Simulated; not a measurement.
# SiNHO+ (quartet): the correlation ladder, def2-QZVPP

Aim: climb from Hartree-Fock through coupled cluster for SiNHO+ (quartet) at one geometry and basis, and see what each rung misses.

The runs use an electronic-structure code, Gaussian basis; def2-QZVPP, core rule «outside noble gas», up to 7 orbitals frozen.

Plan: UHF; ROHF; CCSD(T) on UHF.

2 further runs of the same task are left out: 2 set aside as unsound or not needed. Runs told in other sessions of the task aren't counted.

## (1) The geometry

The geometry is a PBE0/def2-TZVP stationary point (not a proven minimum) of the parent state, kept for this charge and spin.

4 atoms, charge 1, spin multiplicity 4.

Atoms are counted from 1 here; the program's logs count them from 0.

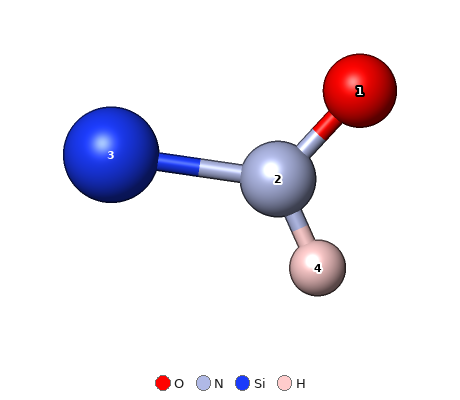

The structure; oxygen red, nitrogen light blue, silicon blue, hydrogen pink; atoms are numbered from 1 in the order of the file.

In the tables R marks a restricted open-shell determinant and U an unrestricted one; energies count from the table's Hartree-Fock row.

## (2) UHF

Input file in.yaml:

```yaml
crystal:
  periodic: [false, false, false]
  atoms:
    - {symbol: O, position_ang: [0.000000, -0.337465, 1.530169]}
    - {symbol: N, position_ang: [0.000000, 0.447419, 0.529033]}
    - {symbol: Si, position_ang: [0.000000, -0.082561, -1.163926]}
    - {symbol: H, position_ang: [0.000000, 1.439714, 0.791361]}
basis:
  gaussian: {orbitals: "def2-QZVPP.json"}
total_charge: 1
magnetization: {spin_polarized: true, initial_magnetization: 3}
hamiltonian: {xc: hf}
output: {orbitals: {seedname: orbitals}}
```

Command:

```bash
$ dft run in.yaml --threads 1 --pin off --events-out ev --progress --plain --max-ram 2393MiB
```

The program printed:

```text
Functional definition: HF
  name "HF"
  cite "Fock, Z. Phys. 61, 126 (1930) doi:10.1007/BF01340294"
  parent pbe
  exchange = exact_x
  correlation = 0
926 factors; their error is unknown
mean field evaluation 1: about -11373.4548 eV, gradient 4.7e1 eV
mean field evaluation 2: about -11364.3759 eV, gradient 6.8e1 eV
mean field evaluation 4: about -11385.8363 eV, gradient 6.7e0 eV
mean field evaluation 8: about -11386.4677 eV, gradient 2.4e0 eV
mean field evaluation 16: about -11386.9979 eV, gradient 2.4e-1 eV
mean field evaluation 32: about -11386.9472 eV, gradient 7.8e-1 eV
mean field evaluation 64: about -11386.3642 eV, gradient 5.2e-1 eV
mean field evaluation 96: about -11383.3199 eV, gradient 1.6e1 eV
mean field evaluation 128: about -11383.5784 eV, gradient 7.7e0 eV
mean field evaluation 160: about -11381.3957 eV, gradient 4.7e0 eV
mean field evaluation 192: about -11382.7579 eV, gradient 5.1e0 eV
mean field evaluation 224: about -11386.2892 eV, gradient 1.0e-5 eV
mean field evaluation 256: about -11386.1339 eV, gradient 2.7e-3 eV
mean field evaluation 288: about -11380.4411 eV, gradient 1.3e1 eV
mean field -11387.04648442 eV, -418.4662398851 hartree, gradient 6.0e-6 eV, S^2 3.814048; 11 other end points of the search recorded, 0 dependent functions left out
reference -11387.04648442 eV, -418.4662398851 hartree; 16, 13 occupied and 198, 201 virtual orbitals, 926 factors
Total energy: -11387.04648442 eV, -418.4662398851 hartree
```

It took 57 s on 1 thread of Arm Neoverse V1, shared host; peak memory 0.51 GiB.

From the report: ⟨S²⟩ of the determinant 3.814 (pure quartet: 3.75).

## (3) ROHF

in.yaml, as its differences from that of step 2:

```diff
@@ -10,3 +10,3 @@
 total_charge: 1
-magnetization: {spin_polarized: true, initial_magnetization: 3}
+magnetization: {spin_polarized: false, initial_magnetization: 3}
 hamiltonian: {xc: hf}
```

Launched as before.

The program printed, shortened:

```text
Functional definition: HF
  name "HF"
  cite "Fock, Z. Phys. 61, 126 (1930) doi:10.1007/BF01340294"
  parent pbe
[...]
926 factors; their error is unknown
[...]
mean field -11386.48873664 eV, -418.4457430324 hartree, gradient 1.0e-5 eV, S^2 3.750000; 8 other end points of the search recorded, 0 dependent functions left out
reference -11386.48873664 eV, -418.4457430324 hartree; 16, 13 occupied and 198, 201 virtual orbitals, 926 factors
Total energy: -11386.48873664 eV, -418.4457430324 hartree
```

It took 42 s on 1 thread of Arm Neoverse V1, shared host; peak memory 0.53 GiB.

## (4) CCSD(T) on UHF

in.yaml, as its differences from that of step 3:

```diff
@@ -10,4 +10,3 @@
 total_charge: 1
-magnetization: {spin_polarized: false, initial_magnetization: 3}
-hamiltonian: {xc: hf}
-output: {orbitals: {seedname: orbitals}}
+magnetization: {spin_polarized: true, initial_magnetization: 3}
+correlation: {method: ccsd_t, electrons: outside_noble_gas}
```

Command:

```bash
$ dft run in.yaml --threads 4 --pin off --events-out ev --progress --plain --max-ram 9574MiB
```

The program printed, shortened:

```text
Functional definition: HF
  name "HF"
  cite "Fock, Z. Phys. 61, 126 (1930) doi:10.1007/BF01340294"
  parent pbe
[...]
1311 factors; integrals over basis functions are off by at most 8.4e-4 eV
[...]
mean field -11387.04673434 eV, -418.4662490695 hartree, gradient 7.5e-6 eV, S^2 3.814048; 25 other end points of the search recorded, 0 dependent functions left out
determinant -11387.04673434 eV, -418.4662490695 hartree, with singles and doubles -11400.89611245 eV, -418.9752043275 hartree
determinant -11386.28949053 eV, -418.4384208727 hartree, with singles and doubles -11400.03255472 eV, -418.9434691663 hartree
determinant -11386.18875117 eV, -418.4347187695 hartree, with singles and doubles -11400.36911092 eV, -418.9558373784 hartree
determinant -11386.13419508 eV, -418.4327138701 hartree, with singles and doubles -11400.72996008 eV, -418.9690983405 hartree
[...]
determinant -11386.13419508 eV, -418.4327138701 hartree, with singles and doubles -11400.50284325 eV, -418.9607519510 hartree
determinant -11387.04673434 eV, -418.4662490695 hartree, with singles and doubles -11400.72399619 eV, -418.9688791718 hartree
determinant -11386.18875117 eV, -418.4347187695 hartree, with singles and doubles -11400.37038771 eV, -418.9558842996 hartree
determinant -11386.13419508 eV, -418.4327138701 hartree, with singles and doubles -11400.58046017 eV, -418.9636043201 hartree
7 core orbitals not correlated: weight in the atoms' cores, before any rotation towards them, 1.000 or more for the frozen orbitals, at most 0.000 for the correlated occupied ones
reference -11387.04673434 eV, -418.4662490695 hartree; 9, 6 occupied and 198, 201 virtual orbitals, 1311 factors
second order -12.73658157 eV of doubles, -0.00000000 eV of singles
cycle   1  -13.67726074 eV  change    1.1e-6 eV  update   2.2e-6
perturbative correction -0.65110277 eV, -0.0239275854 hartree
Total energy: -11401.37509785 eV, -418.9928067162 hartree
```

Run time: 12 min. Hardware: 4 threads of Arm Neoverse V1, shared host; peak memory 7.9 GiB.

From the report: ⟨S²⟩ of the determinant 3.814 (pure quartet: 3.75); correlation -14.3284 eV; T1 0.052; largest double amplitude 0.07.

## (5) Misses and costs

No level here is safe as a reference; UCCSD(T) serves as a yardstick only. Rows without a time are mean-field rows or come out of runs for another level: lower rungs of the coupled-cluster runs, or the Hartree-Fock search.

```csv
method,energy from the lowest ROHF (kJ/mol),from UCCSD(T) (kJ/mol),time
ROHF,0.0,+1436.3,
UHF,-53.8,+1382.5,
UMP2,-1282.7,+153.6,
UCCSD,-1373.5,+62.8,
UCCSD(T),-1436.3,0,12 min
```

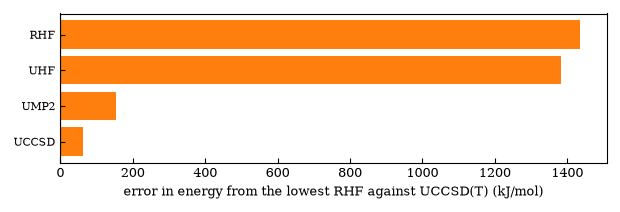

Deviations from UCCSD(T), method by method.

## (6) Results

```
                    quantity          value
UCCSD(T) from the ROHF energy    -14.8864 eV
          UMP2 from UCCSD(T)  +153.6 kJ/mol
```
